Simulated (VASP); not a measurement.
# BP: NMR shieldings

What are the shielding tensors of BP? The cell is of the zinc-blende type, one of the forms listed for this formula. The start is a cell from a database of measured crystal structures.

Method: PBE; plane waves and PAW (P, B), in the first sound run; inputs show where later runs differ, in VASP 6.6.1.

## 1. The starting structure

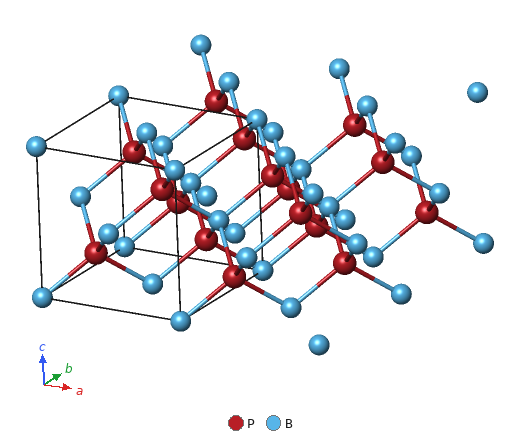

The cell as given, slightly off an axis (phosphorus red, boron blue). 2×2×1 cells are drawn. This picture shows the conventional cell, with its axes. Bonds to atoms that aren't drawn are left out. Some periodic images of atoms are drawn too.

As a file:

```xyz
2
Lattice="0.0000 2.2690 2.2690 2.2690 0.0000 2.2690 2.2690 2.2690 0.0000" Properties=species:S:1:pos:R:3 pbc="T T T"
P     3.4035    3.4035    3.4035
B     0.0000    0.0000    0.0000
```

## 2. Ground state

A ground-state run shows first whether the cell has a gap, which the response steps need; its size sets how fine their mesh has to be.

INCAR

```
SYSTEM = BP
PREC = Accurate
ENCUT = 420
EDIFF = 1E-07
NELM = 100
ISMEAR = 0
SIGMA = 0.01
LREAL = .FALSE.
ALGO = Normal
GGA = PE
NBANDS = 10
LORBIT = 11
LWAVE = .FALSE.
LCHARG = .FALSE.
KPAR = 2
```

POSCAR

```
BP
1.0
    0.0000000000      2.2690000000      2.2690000000
    2.2690000000      0.0000000000      2.2690000000
    2.2690000000      2.2690000000      0.0000000000
P B
1 1
Direct
    0.7500000000      0.7500000000      0.7500000000
    0.0000000000      0.0000000000      0.0000000000
```

KPOINTS

```
Automatic mesh
0
Gamma
7 7 7
0 0 0
```

PAW data sets: P and B (PBE family, release 64).

The run is started by

```sh
mpirun -np 2 vasp_std
```

The log of the run:

```text
[banner, memory and clock lines left out]
running    2 mpi-ranks, on    1 nodes
 distrk:  each k-point on    1 cores,    2 groups
 distr:  one band on    1 cores,    1 groups

 POSCAR found type information on POSCAR P B
 POSCAR found :  2 types and       2 ions
 LDA part: xc-table for (Slater+PW92), standard interpolation
 POSCAR, INCAR and KPOINTS ok, starting setup
 FFT: planning ... GRIDC
 FFT: planning ... GRID_SOFT
 FFT: planning ... GRID
 WAVECAR not read
 entering main loop
       N       E                     dE             d eps       ncg     rms          rms(c)
DAV:   1     0.515911077849E+01    0.51591E+01   -0.34763E+03   400   0.601E+02
DAV:   2    -0.131835069437E+02   -0.18343E+02   -0.17513E+02   580   0.989E+01
DAV:   3    -0.136319396264E+02   -0.44843E+00   -0.44741E+00   492   0.142E+01
DAV:   4    -0.136337237095E+02   -0.17841E-02   -0.17838E-02   492   0.979E-01
DAV:   5    -0.136337309811E+02   -0.72716E-05   -0.72714E-05   484   0.608E-02    0.721E+00
DAV:   6    -0.130227106680E+02    0.61102E+00   -0.14565E+00   448   0.558E+00    0.390E+00
DAV:   7    -0.129316937614E+02    0.91017E-01   -0.24145E-01   510   0.260E+00    0.132E+00
DAV:   8    -0.129237330333E+02    0.79607E-02   -0.28532E-02   460   0.989E-01    0.206E-01
DAV:   9    -0.129240479873E+02   -0.31495E-03   -0.65747E-04   454   0.185E-01    0.124E-01
DAV:  10    -0.129242501492E+02   -0.20216E-03   -0.28529E-04   480   0.110E-01    0.289E-02
DAV:  11    -0.129242602816E+02   -0.10132E-04   -0.11181E-05   530   0.236E-02    0.323E-02
DAV:  12    -0.129242611949E+02   -0.91326E-06   -0.39461E-06   460   0.106E-02    0.857E-03
DAV:  13    -0.129242611488E+02    0.46090E-07   -0.79330E-08   308   0.211E-03
   1 F= -.12924261E+02 E0= -.12924261E+02  d E =-.136437E-29
```

Run time: 2.8 s. Hardware: 2 MPI ranks of AMD EPYC 7R43, shared host; peak memory 0.18 GiB.

The logs omit lines about the potential files and the build; timing stands in the text.

OUTCAR, selected parts (step 2):

```text
ion  position               nearest neighbor table
   1  0.750  0.750  0.750-   2 1.97   2 1.97   2 1.97   2 1.97
   2  0.000  0.000  0.000-   1 1.97   1 1.97   1 1.97   1 1.97

  LATTYP: Found a face centered cubic cell.
 ALAT       =     4.5380000000

 Subroutine GETGRP returns: Found 24 space group operations
 (whereof 24 operations were pure point group operations)

The static configuration has the point symmetry T_d .

 Found     20 irreducible k-points:

   k-points           NKPTS =     20   k-points in BZ     NKDIM =     20   number of bands    NBANDS=     10

   dimension x,y,z NGX =    24 NGY =   24 NGZ =   24
   dimension x,y,z NGXF=    48 NGYF=   48 NGZF=   48

   ENCUT  =  420.0 eV  30.87 Ry    5.56 a.u.   5.36  5.36  5.36*2*pi/ulx,y,z

   NELECT =       8.0000    total number of electrons

 k-points in reciprocal lattice and weights: Automatic mesh
   0.00000000  0.00000000  0.00000000       0.003
   0.14285714  0.00000000  0.00000000       0.023
   0.28571429  0.00000000  0.00000000       0.023
   0.42857143  0.00000000  0.00000000       0.023
   0.14285714  0.14285714  0.00000000       0.017
   0.28571429  0.14285714  0.00000000       0.070
   0.42857143  0.14285714  0.00000000       0.070
  -0.42857143  0.14285714  0.00000000       0.070
  -0.28571429  0.14285714  0.00000000       0.070
[...]
-0.42857143  0.42857143  0.14285714       0.070
  -0.28571429  0.42857143  0.14285714       0.070

 average (electrostatic) potential at core
       1 -81.2751       2 -24.7869

 E-fermi :   7.5123

 k-point     1 :       0.0000    0.0000    0.0000
  band No.  band energies     occupation
      1      -8.0258      2.00000
      2       7.4356      2.00000
      3       7.4356      2.00000
      4       7.4356      2.00000
      5      10.8351      0.00000
      6      10.8351      0.00000
      7      10.8351      0.00000
      8      14.8100      0.00000
      9      18.9478      0.00000
    ...

 k-point     2 :       0.1429    0.0000    0.0000
  band No.  band energies     occupation
      1      -7.6593      2.00000
      2       5.1659      2.00000
      3       6.9067      2.00000
      4       6.9067      2.00000
      5      11.4179      0.00000
      6      11.5632      0.00000
      7      11.5632      0.00000
      8      15.8060      0.00000
      9      18.5181      0.00000
    ...

 k-point     3 :       0.2857    0.0000    0.0000
  band No.  band energies     occupation
      1      -6.5946      2.00000
      2       1.7557      2.00000
      3       6.1524      2.00000
      4       6.1524      2.00000
      5      11.3949      0.00000
      6      12.2786      0.00000
      7      12.2786      0.00000
      8      17.3308      0.00000
      9      18.6915      0.00000
    ...

  Total        0.1435399      0.1435399      0.1435399     -0.0000000     -0.0000000     -0.0000000
  in kB        9.8435066      9.8435066      9.8435066     -0.0000000     -0.0000000     -0.0000000
  external PRESSURE =       9.8435066 kB  Pullay stress =       0.0000000 kB

  energy-cutoff  :      420.00
  volume of cell :       23.36
      direct lattice vectors                 reciprocal lattice vectors
     0.000000000  2.269000000  2.269000000    -0.220361393  0.220361393  0.220361393
     2.269000000  0.000000000  2.269000000     0.220361393 -0.220361393  0.220361393
     2.269000000  2.269000000  0.000000000     0.220361393  0.220361393 -0.220361393

 POSITION                                       TOTAL-FORCE (eV/Angst)
 -----------------------------------------------------------------------------------
      3.40350      3.40350      3.40350        -0.000000     -0.000000     -0.000000
      0.00000      0.00000      0.00000         0.000000      0.000000      0.000000
 -----------------------------------------------------------------------------------
    total drift:                               -0.000000     -0.000000     -0.000000

  FREE ENERGIE OF THE ION-ELECTRON SYSTEM (eV)
  ---------------------------------------------------
  free  energy   TOTEN  =       -12.9242611488 eV

  energy  without entropy=      -12.9242611488  energy(sigma->0) =      -12.92426115

 total charge
# of ion       s       p       d       tot
------------------------------------------
    1        0.992   1.578   0.000   2.570
    2        0.667   1.275   0.000   1.942
--------------------------------------------------
tot          1.659   2.852   0.000   4.511

[... 3 further parts left out ...]
```

The gap is read on the k-mesh alone, so it is an upper bound where the band edges lie off the mesh.

This step gave:

```
free energy (TOTEN)            : -12.92 eV
Fermi energy                   : 7.512 eV
pressure                       : 0.9844 GPa
gap on the k-mesh              : 1.238 eV
least direct gap on the k-mesh : 3.400 eV
```

The cell has a gap of 1.24 eV on this mesh.

(Continued in part 2 of 3.)

[Lines on the potential files, build, host, timing and source positions are cut from VASP's logs without a mark.]

[Logs are printed without paths, hosts, clocks, repeated set-up lines and the standing remarks that a program may print on its own settings, such as how far it seeks lower states.]

[Hosts, paths, dates, database ids (printed as entryN), source tags and the programs' standing remarks are cut or masked in the printed files.]
